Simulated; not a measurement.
**RuGe (triplet): from Hartree-Fock to the top rungs, def2-SVP**

How much of the correlation energy of RuGe (triplet) does each wave-function method recover here?

Computed with an electronic-structure code, Gaussian basis. Level: def2-SVP, core rule «outside noble gas», up to 18 orbitals frozen.

To be run: UHF; CCSD(T) on ROHF; CCSD(T) on UHF; CISD as a restricted active space (open shells left free, so some higher excitations enter); CCSDT(Q) on ROHF; CCSDT(Q) on UHF; CASSCF and MRCISD+Q, 12 electrons in 10 orbitals; CASSCF and NEVPT2, 12 electrons in 10 orbitals.

11 further runs of the same task are left out: 4 that didn't finish, 7 set aside as unsound or not needed. Runs told in other sessions of the task aren't counted.

### 1 The system

The geometry is a PBE0/def2-TZVP stationary point (not a proven minimum) of the parent state, kept for this charge and spin. No spin-orbit coupling is included. Elements past krypton take def2 core potentials. The filled d shell of Ge may be among the frozen orbitals whatever the setting's name suggests.

2 atoms, charge 0, spin multiplicity 3.

Atoms are counted from 1 here; the program's logs count them from 0.

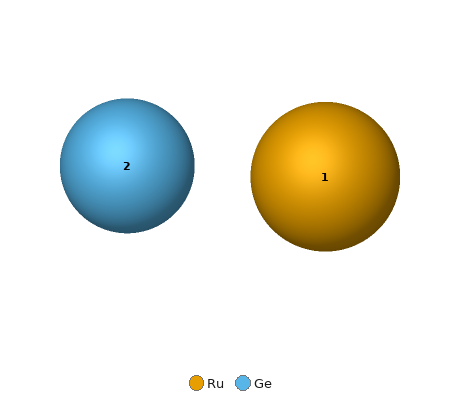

The geometry (ruthenium amber, germanium blue); atoms are numbered from 1 in the order of the file.

In the tables R marks a restricted open-shell determinant and U an unrestricted one; 'valence' is the active space of 12 electrons in 10 orbitals; energies count from the table's Hartree-Fock row.

### 2 UHF

in.yaml

```yaml
crystal:
  periodic: [false, false, false]
  atoms:
    - {symbol: Ru, position_ang: [0.000000, 0.000000, 0.000000]}
    - {symbol: Ge, position_ang: [0.000000, 0.000000, 2.129800]}
basis:
  gaussian: {orbitals: def2-SVP}
magnetization: {spin_polarized: true, initial_magnetization: 2}
hamiltonian: {xc: hf}
output: {orbitals: {seedname: orbitals}}
```

The run is started by

```console
$ dft run in.yaml --threads 1 --pin off --events-out ev --progress --plain --max-ram 2393MiB
```

Standard output, cut to the lines that bear on the results:

```text
Functional definition: HF
  name "HF"
  cite "Fock, Z. Phys. 61, 126 (1930) doi:10.1007/BF01340294"
  parent pbe
[...]
648 factors; integrals over basis functions are off by at most 6.3e-4 eV
[...]
mean field -59025.58302631 eV, -2169.1501672397 hartree, gradient 1.9e-6 eV, S^2 3.704294; 19 other end points of the search recorded, 0 dependent functions left out
reference -59025.58302631 eV, -2169.1501672397 hartree; 25, 23 occupied and 38, 40 virtual orbitals, 648 factors
Total energy: -59025.58302631 eV, -2169.1501672397 hartree
```

Run time: 21 s. Hardware: 1 thread of Arm Neoverse V1, shared host.

From the report: ⟨S²⟩ of the determinant 3.704 (pure triplet: 2.00). The determinant of HF (⟨S²⟩ 3.70) is far from a pure spin state, so its energy mixes those of several spin states; that is harmless only where they are near-degenerate.

### 3 CCSD(T) on ROHF

in.yaml

```yaml
crystal:
  periodic: [false, false, false]
  atoms:
    - {symbol: Ru, position_ang: [0.000000, 0.000000, 0.000000]}
    - {symbol: Ge, position_ang: [0.000000, 0.000000, 2.129800]}
basis:
  gaussian: {orbitals: def2-SVP}
magnetization: {spin_polarized: false, initial_magnetization: 2}
correlation: {method: ccsd_t, electrons: outside_noble_gas}
```

The command is unchanged.

Standard output, cut to the lines that bear on the results:

```text
Functional definition: HF
  name "HF"
  cite "Fock, Z. Phys. 61, 126 (1930) doi:10.1007/BF01340294"
  parent pbe
[...]
648 factors; integrals over basis functions are off by at most 6.3e-4 eV
[...]
mean field -59024.22584722 eV, -2169.1002918279 hartree, gradient 3.3e-6 eV, S^2 2.000000; 27 other end points of the search recorded, 0 dependent functions left out
[...]
determinant -59024.22584722 eV, -2169.1002918279 hartree, with singles and doubles -59032.79891341 eV, -2169.4153461997 hartree
determinant -59024.08873309 eV, -2169.0952529769 hartree, with singles and doubles -59032.51483578 eV, -2169.4049065391 hartree
determinant -59023.39343323 eV, -2169.0697011780 hartree, with singles and doubles -59031.29036062 eV, -2169.3599079071 hartree
determinant -59023.34889279 eV, -2169.0680643473 hartree, with singles and doubles -59031.27805831 eV, -2169.3594558055 hartree
[...]
determinant -59021.30533905 eV, -2168.9929651325 hartree, with singles and doubles -59029.38694928 eV, -2169.2899588306 hartree
determinant -59024.22584722 eV, -2169.1002918279 hartree, with singles and doubles -59032.85113790 eV, -2169.4172654141 hartree
determinant -59024.08873309 eV, -2169.0952529769 hartree, with singles and doubles -59032.53660141 eV, -2169.4057064115 hartree
[...]
unrestricted determinant -59025.58302631 eV, -2169.1501672397 hartree, S^2 3.7043
18 core orbitals not correlated: weight in the atoms' cores, before any rotation towards them, 0.999 or more for the frozen orbitals, at most 0.001 for the correlated occupied ones
reference -59024.22584722 eV, -2169.1002918279 hartree; 7, 5 occupied and 38, 40 virtual orbitals, 648 factors
second order -8.53557739 eV of doubles, -0.05567435 eV of singles
cycle   1  -8.62529221 eV  change   -1.5e-6 eV  update   5.8e-6
cycle   2  -8.62529957 eV  change   -7.4e-6 eV  update   4.6e-6
perturbative correction -0.60316520 eV, -0.0221659123 hartree
Total energy: -59033.45431199 eV, -2169.4394316531 hartree
```

It took 91 s on 1 thread of Arm Neoverse V1, shared host.

From the report: correlation -9.2285 eV; T1 0.111; largest double amplitude 0.08.

### 4 CCSD(T) on UHF

in.yaml: that of step 3 with these lines changed.

```diff
@@ -7,3 +7,3 @@
   gaussian: {orbitals: def2-SVP}
-magnetization: {spin_polarized: false, initial_magnetization: 2}
+magnetization: {spin_polarized: true, initial_magnetization: 2}
 correlation: {method: ccsd_t, electrons: outside_noble_gas}
```

The command is unchanged.

Standard output, cut to the lines that bear on the results:

```text
Functional definition: HF
  name "HF"
  cite "Fock, Z. Phys. 61, 126 (1930) doi:10.1007/BF01340294"
  parent pbe
[...]
648 factors; integrals over basis functions are off by at most 6.3e-4 eV
[...]
mean field -59025.58302631 eV, -2169.1501672397 hartree, gradient 1.9e-6 eV, S^2 3.704294; 52 other end points of the search recorded, 0 dependent functions left out
determinant -59025.58302631 eV, -2169.1501672397 hartree, with singles and doubles -59032.88277281 eV, -2169.4184279757 hartree
determinant -59025.55615944 eV, -2169.1491799004 hartree, with singles and doubles -59032.81441846 eV, -2169.4159159995 hartree
determinant -59025.55091905 eV, -2169.1489873198 hartree, with singles and doubles -59032.82893894 eV, -2169.4164496173 hartree
determinant -59025.54028800 eV, -2169.1485966359 hartree, with singles and doubles -59032.85441787 eV, -2169.4173859507 hartree
[...]
determinant -59025.48229715 eV, -2169.1464655113 hartree, with singles and doubles -59032.96897347 eV, -2169.4215957915 hartree
determinant -59025.42563196 eV, -2169.1443831041 hartree, with singles and doubles -59032.63929731 eV, -2169.4094804159 hartree
determinant -59024.79519494 eV, -2169.1212149710 hartree, with singles and doubles -59032.73962942 eV, -2169.4131675531 hartree
[...]
18 core orbitals not correlated: weight in the atoms' cores, before any rotation towards them, 0.998 or more for the frozen orbitals, at most 0.001 for the correlated occupied ones
reference -59025.48229715 eV, -2169.1464655113 hartree; 7, 5 occupied and 38, 40 virtual orbitals, 648 factors
second order -6.31248001 eV of doubles, -0.00000000 eV of singles
cycle   1  -7.48668074 eV  change   -4.4e-6 eV  update   5.7e-6
perturbative correction -0.42960404 eV, -0.0157876573 hartree
WARN: the results are in doubt because among natural orbitals full CI differs from the method by -0.083 eV
Total energy: -59033.39858193 eV, -2169.4373836110 hartree
In doubt: among natural orbitals full CI differs from the method by -0.083 eV
```

It took 2.6 min on 1 thread of Arm Neoverse V1, shared host.

From the report: ⟨S²⟩ of the determinant 3.484 (pure triplet: 2.00); correlation -7.9163 eV; T1 0.122; largest double amplitude 0.08. The determinant of CCSD(T) (⟨S²⟩ 3.48) is far from a pure spin state, so its energy mixes those of several spin states; high orders of coupled cluster remove much of that, low ones don't. Mind the lines of doubt at the end of the log.

### 5 CISD as a restricted active space (open shells left free, so some higher excitations enter)

in.yaml

```yaml
crystal:
  periodic: [false, false, false]
  atoms:
    - {symbol: Ru, position_ang: [0.000000, 0.000000, 0.000000]}
    - {symbol: Ge, position_ang: [0.000000, 0.000000, 2.129800]}
basis:
  gaussian: {orbitals: def2-SVP}
magnetization: {spin_polarized: false, initial_magnetization: 2}
correlation: {active_space: {ras: {orbitals: [5, 2, 38], electrons: 12, max_holes: 2, max_particles: 2}, fixed_orbitals: true}}
```

Same command.

Standard output, cut to the lines that bear on the results:

```text
Functional definition: HF
  name "HF"
  cite "Fock, Z. Phys. 61, 126 (1930) doi:10.1007/BF01340294"
  parent pbe
[...]
648 factors; integrals over basis functions are off by at most 6.3e-4 eV
[...]
mean field -59024.22584722 eV, -2169.1002918279 hartree, gradient 3.3e-6 eV, S^2 2.000000; 15 other end points of the search recorded, 0 dependent functions left out
reference -59024.22584722 eV, -2169.1002918279 hartree; 25, 23 occupied and 38, 40 virtual orbitals, 648 factors
state -59031.56907876 eV, -2169.3701506097 hartree
Total energy: -59031.56907876 eV, -2169.3701506097 hartree
```

It took 22 s on 1 thread of Arm Neoverse V1, shared host.

From the report: 79,898 determinants.

### 6 CCSDT(Q) on ROHF

in.yaml: that of step 5 with these lines changed.

```diff
@@ -8,2 +8,2 @@
 magnetization: {spin_polarized: false, initial_magnetization: 2}
-correlation: {active_space: {ras: {orbitals: [5, 2, 38], electrons: 12, max_holes: 2, max_particles: 2}, fixed_orbitals: true}}
+correlation: {method: ccsdt_q, electrons: outside_noble_gas}
```

The command is unchanged.

Standard output, cut to the lines that bear on the results:

```text
Functional definition: HF
  name "HF"
  cite "Fock, Z. Phys. 61, 126 (1930) doi:10.1007/BF01340294"
  parent pbe
[...]
1052 factors; integrals over basis functions are off by at most 1.4e-7 eV
[...]
mean field -59024.22602545 eV, -2169.1002983780 hartree, gradient 3.1e-6 eV, S^2 2.000000; 34 other end points of the search recorded, 0 dependent functions left out
[...]
determinant -59024.22602545 eV, -2169.1002983780 hartree, with singles and doubles -59032.79906984 eV, -2169.4153519484 hartree
determinant -59024.08891639 eV, -2169.0952597130 hartree, with singles and doubles -59032.51498446 eV, -2169.4049120033 hartree
determinant -59023.39360577 eV, -2169.0697075191 hartree, with singles and doubles -59031.29052297 eV, -2169.3599138732 hartree
determinant -59023.34906512 eV, -2169.0680706804 hartree, with singles and doubles -59031.27821300 eV, -2169.3594614903 hartree
[...]
determinant -59020.85689242 eV, -2168.9764850228 hartree, with singles and doubles -59027.45867205 eV, -2169.2190959494 hartree
determinant -59024.22602545 eV, -2169.1002983780 hartree, with singles and doubles -59032.85129634 eV, -2169.4172712367 hartree
determinant -59024.08891639 eV, -2169.0952597130 hartree, with singles and doubles -59032.53675067 eV, -2169.4057118965 hartree
[...]
unrestricted determinant -59025.58318986 eV, -2169.1501732501 hartree, S^2 3.7043
18 core orbitals not correlated: weight in the atoms' cores, before any rotation towards them, 0.999 or more for the frozen orbitals, at most 0.001 for the correlated occupied ones
reference -59024.22602545 eV, -2169.1002983780 hartree; 7, 5 occupied and 38, 40 virtual orbitals, 1052 factors
second order -8.53556499 eV of doubles, -0.05567412 eV of singles
cycle   1  -7.45306486 eV  change     1.1e0 eV  update   2.7e-1
[...]
cycle  32  -9.24327547 eV  change   -1.2e-6 eV  update   7.3e-7
perturbative correction -0.10208876 eV, -0.0037516928 hartree
Total energy: -59033.57138968 eV, -2169.4437341789 hartree
```

Run time: 4 min. Hardware: 1 thread of Arm Neoverse V1, shared host; peak memory 1.1 GiB.

From the report: correlation -9.3454 eV; T1 0.111; largest double amplitude 0.11.

### 7 CCSDT(Q) on UHF

in.yaml: that of step 6 with these lines changed.

```diff
@@ -7,3 +7,3 @@
   gaussian: {orbitals: def2-SVP}
-magnetization: {spin_polarized: false, initial_magnetization: 2}
+magnetization: {spin_polarized: true, initial_magnetization: 2}
 correlation: {method: ccsdt_q, electrons: outside_noble_gas}
```

Launched as before.

Standard output, cut to the lines that bear on the results:

```text
Functional definition: HF
  name "HF"
  cite "Fock, Z. Phys. 61, 126 (1930) doi:10.1007/BF01340294"
  parent pbe
[...]
1052 factors; integrals over basis functions are off by at most 1.4e-7 eV
[...]
mean field -59025.58318986 eV, -2169.1501732501 hartree, gradient 5.8e-6 eV, S^2 3.704292; 57 other end points of the search recorded, 0 dependent functions left out
determinant -59025.58318986 eV, -2169.1501732501 hartree, with singles and doubles -59032.88292699 eV, -2169.4184336416 hartree
determinant -59025.55633054 eV, -2169.1491861881 hartree, with singles and doubles -59032.81457281 eV, -2169.4159216718 hartree
determinant -59025.55109013 eV, -2169.1489936069 hartree, with singles and doubles -59032.82909791 eV, -2169.4164554593 hartree
determinant -59025.54045937 eV, -2169.1486029336 hartree, with singles and doubles -59032.85457381 eV, -2169.4173916814 hartree
[...]
determinant -59025.48246323 eV, -2169.1464716146 hartree, with singles and doubles -59032.96912992 eV, -2169.4216015409 hartree
determinant -59025.42579647 eV, -2169.1443891496 hartree, with singles and doubles -59032.63944188 eV, -2169.4094857289 hartree
determinant -59024.79538216 eV, -2169.1212218510 hartree, with singles and doubles -59032.73979760 eV, -2169.4131737338 hartree
[...]
18 core orbitals not correlated: weight in the atoms' cores, before any rotation towards them, 0.998 or more for the frozen orbitals, at most 0.001 for the correlated occupied ones
reference -59025.48246323 eV, -2169.1464716147 hartree; 7, 5 occupied and 38, 40 virtual orbitals, 1052 factors
second order -6.31247042 eV of doubles, -0.00000000 eV of singles
cycle   1  -6.32024222 eV  change   -7.8e-3 eV  update   1.8e-1
[...]
cycle  29  -7.99877271 eV  change    7.3e-7 eV  update   6.6e-7
perturbative correction -0.12960523 eV, -0.0047629045 hartree
Total energy: -59033.61084117 eV, -2169.4451839943 hartree
```

Wall time 4.8 min (1 thread of Arm Neoverse V1, shared host); peak memory 0.82 GiB.

From the report: ⟨S²⟩ of the determinant 3.484 (pure triplet: 2.00); correlation -8.1284 eV; T1 0.132; largest double amplitude 0.09. The determinant of CCSDT(Q) (⟨S²⟩ 3.48) is far from a pure spin state, so its energy mixes those of several spin states; high orders of coupled cluster remove much of that, low ones don't.

### 8 CASSCF and MRCISD+Q, 12 electrons in 10 orbitals

in.yaml

```yaml
crystal:
  periodic: [false, false, false]
  atoms:
    - {symbol: Ru, position_ang: [0.000000, 0.000000, 0.000000]}
    - {symbol: Ge, position_ang: [0.000000, 0.000000, 2.129800]}
basis:
  gaussian: {orbitals: def2-SVP}
magnetization: {spin_polarized: false, initial_magnetization: 2}
correlation: {method: fic_mrcisd_q, electrons: outside_noble_gas, active_space: {window: {electrons: 12, orbitals: 10}, shells: [{species: Ge, l: s, shell: 4}, {species: Ge, l: p, shell: 4}, {species: Ru, l: s, shell: 5}, {species: Ru, l: d, shell: 4}]}}
```

The command is unchanged.

Standard output, cut to the lines that bear on the results:

```text
Functional definition: HF
  name "HF"
  cite "Fock, Z. Phys. 61, 126 (1930) doi:10.1007/BF01340294"
  parent pbe
[...]
1052 factors; integrals over basis functions are off by at most 1.4e-7 eV
[...]
mean field -59024.22602545 eV, -2169.1002983780 hartree, gradient 3.1e-6 eV, S^2 2.000000; 19 other end points of the search recorded, 0 dependent functions left out
reference -59024.22602545 eV, -2169.1002983780 hartree; 25, 23 occupied and 38, 40 virtual orbitals, 1052 factors
state -59027.90664888 eV, -2169.2355587942 hartree
contracted CI cycle   1: correlation 0.00000000 eV, 0.0000000000 hartree, residual 2.09e1 eV
contracted CI cycle   2: correlation -4.91059165 eV, -0.1804609145 hartree, residual 3.22e0 eV
contracted CI cycle   3: correlation -5.08434356 eV, -0.1868461796 hartree, residual 7.85e-1 eV
contracted CI cycle   4: correlation -5.09621874 eV, -0.1872825844 hartree, residual 2.47e-1 eV
contracted CI cycle   5: correlation -5.09727268 eV, -0.1873213160 hartree, residual 6.86e-2 eV
contracted CI cycle   6: correlation -5.09736597 eV, -0.1873247442 hartree, residual 2.43e-2 eV
contracted CI cycle   7: correlation -5.09737579 eV, -0.1873251053 hartree, residual 6.40e-3 eV
contracted CI cycle   8: correlation -5.09737655 eV, -0.1873251330 hartree, residual 1.91e-3 eV
contracted CI cycle   9: correlation -5.09737661 eV, -0.1873251353 hartree, residual 5.11e-4 eV
state -59027.90664888 eV, -2169.2355587942 hartree; corrected -59033.45891011 eV, -2169.4396006309 hartree
Total energy: -59033.45891011 eV, -2169.4396006309 hartree
Checks for a lower state left out: starts, orbital_swaps
```

Wall time 30 s (1 thread of Arm Neoverse V1, shared host); peak memory 0.58 GiB.

From the report: 10,928 determinants; active occupations 1.99, 1.99, 1.91, 1.85, 1.85, 1.02, 1.00, 0.15, 0.15, 0.08.

### 9 CASSCF and NEVPT2, 12 electrons in 10 orbitals

in.yaml

```yaml
crystal:
  periodic: [false, false, false]
  atoms:
    - {symbol: Ru, position_ang: [0.000000, 0.000000, 0.000000]}
    - {symbol: Ge, position_ang: [0.000000, 0.000000, 2.129800]}
basis:
  gaussian: {orbitals: def2-SVP}
magnetization: {spin_polarized: false, initial_magnetization: 2}
correlation: {method: sc_nevpt2, electrons: outside_noble_gas, active_space: {window: {electrons: 12, orbitals: 10}, shells: [{species: Ge, l: s, shell: 4}, {species: Ge, l: p, shell: 4}, {species: Ru, l: s, shell: 5}, {species: Ru, l: d, shell: 4}]}}
```

The command is unchanged.

Standard output, cut to the lines that bear on the results:

```text
Functional definition: HF
  name "HF"
  cite "Fock, Z. Phys. 61, 126 (1930) doi:10.1007/BF01340294"
  parent pbe
[...]
1052 factors; integrals over basis functions are off by at most 1.4e-7 eV
[...]
mean field -59024.22602545 eV, -2169.1002983780 hartree, gradient 3.1e-6 eV, S^2 2.000000; 19 other end points of the search recorded, 0 dependent functions left out
reference -59024.22602545 eV, -2169.1002983780 hartree; 25, 23 occupied and 38, 40 virtual orbitals, 1052 factors
state -59027.90664888 eV, -2169.2355587942 hartree
state -59027.90664888 eV, -2169.2355587942 hartree; corrected -59032.59622958 eV, -2169.4078977060 hartree
Total energy: -59032.59622958 eV, -2169.4078977060 hartree
Checks for a lower state left out: starts, orbital_swaps
```

Run time: 27 s. Hardware: 1 thread of Arm Neoverse V1, shared host.

From the report: 10,928 determinants; active occupations 1.99, 1.99, 1.91, 1.85, 1.85, 1.02, 1.00, 0.15, 0.15, 0.08.

### 10 How many determinants matter

Natural occupations of the CASSCF valence state about the gap (report; correlated orbitals 3 to 10): 1.908, 1.854, 1.854, 1.022, 1.003, 0.152, 0.152, 0.076. The count of effectively unpaired electrons, Σ n²(2 − n)², is 2.36; a single determinant of this spin has 2.

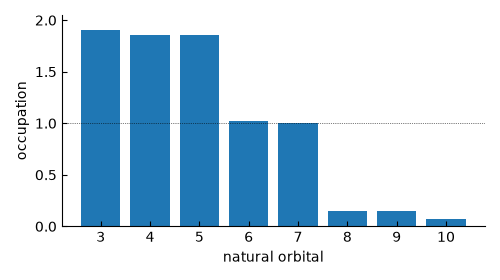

Natural occupations of the CASSCF valence state.

### 11 Misses and costs

No level here is safe as a reference; RCCSDT(Q) serves as a yardstick only. Rows without a time are mean-field rows or come out of runs for another level: lower rungs of the coupled-cluster runs, CASSCF and MRCISD of the multireference runs, or the Hartree-Fock search.

Differences are taken before rounding.

```tsv
method	energy from the lowest ROHF (kJ/mol)	from RCCSDT(Q) (kJ/mol)	time
ROHF	0.0	+901.7	
RMP2	-828.9	+72.8	
UMP2	-730.3	+171.4	
CISD	-708.5	+193.2	22 s
RCCSD	-832.2	+69.5	
UCCSD	-843.6	+58.1	
RCCSD(T)	-890.4	+11.3	91 s
UCCSD(T)	-885.0	+16.7	2.6 min
RCCSDT	-891.9	+9.9	
UCCSDT	-893.0	+8.7	
RCCSDT(Q)	-901.7	0	4 min
UCCSDT(Q)	-905.5	-3.8	4.8 min
CASSCF valence	-355.1	+546.6	
NEVPT2 valence	-807.6	+94.1	27 s
MRCISD valence	-847.0	+54.7	
MRCISD+Q valence	-890.9	+10.9	30 s
```

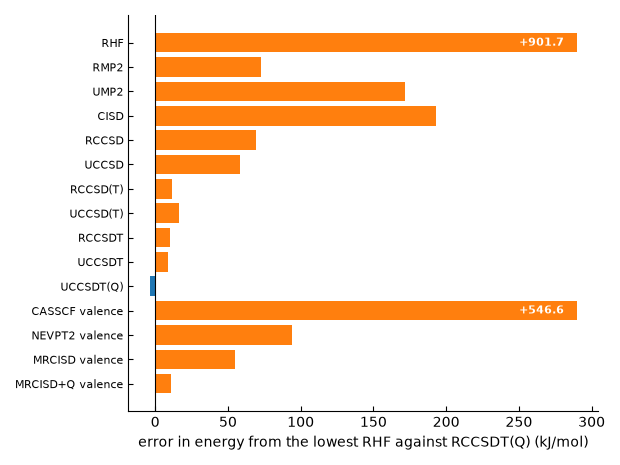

Error of each method against RCCSDT(Q). Bars with a number in them are cut short.

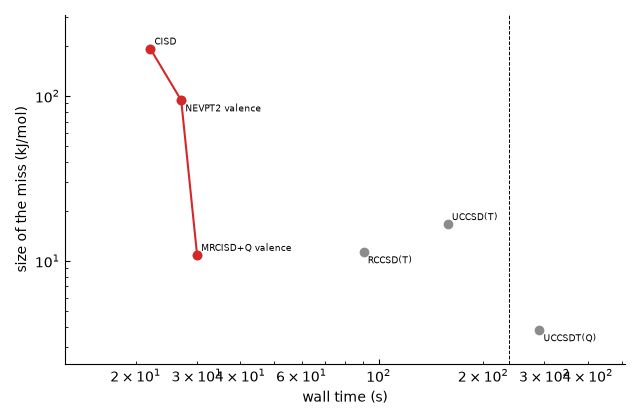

Accuracy for the time spent; red marks the levels that beat every quicker one drawn (of those quicker than the yardstick), and the dashed line is the time of RCCSDT(Q). Times are from a shared host.

Left out of the table: UHF (another determinant or state than the rows shown).

The program flags UCCSD(T) as in doubt (see the logs), so read those rows with care; the flags are large difference.

### 12 Summary of results

```
                       quantity          value
  RCCSDT(Q) from the ROHF energy     -9.3455 eV
            RMP2 from RCCSDT(Q)   +72.8 kJ/mol
            UMP2 from RCCSDT(Q)  +171.4 kJ/mol
           RCCSD from RCCSDT(Q)   +69.5 kJ/mol
        RCCSD(T) from RCCSDT(Q)   +11.3 kJ/mol
        UCCSD(T) from RCCSDT(Q)   +16.7 kJ/mol
       UCCSDT(Q) from RCCSDT(Q)    -3.8 kJ/mol
  NEVPT2 valence from RCCSDT(Q)   +94.1 kJ/mol
MRCISD+Q valence from RCCSDT(Q)   +10.9 kJ/mol
                  T1 diagnostic          0.111
 effectively unpaired electrons           2.36
```

What this shows: RCCSD(T) misses by +11.3 kJ/mol, 1.3 % of the correlation energy. CCSD(T) misses by +11.3 kJ/mol on the restricted determinant and by +16.7 kJ/mol on the unrestricted one; the two need not hold the same state or core. The occupations show static correlation (2.36 effectively unpaired electrons where one determinant has 2). Coupled cluster took another determinant than the lowest Hartree-Fock one. Warnings: spin contamination; coupled cluster took another determinant than the lowest; large T1 diagnostic.

With open shells the CI space here admits some higher excitations, so it is larger than plain CISD.
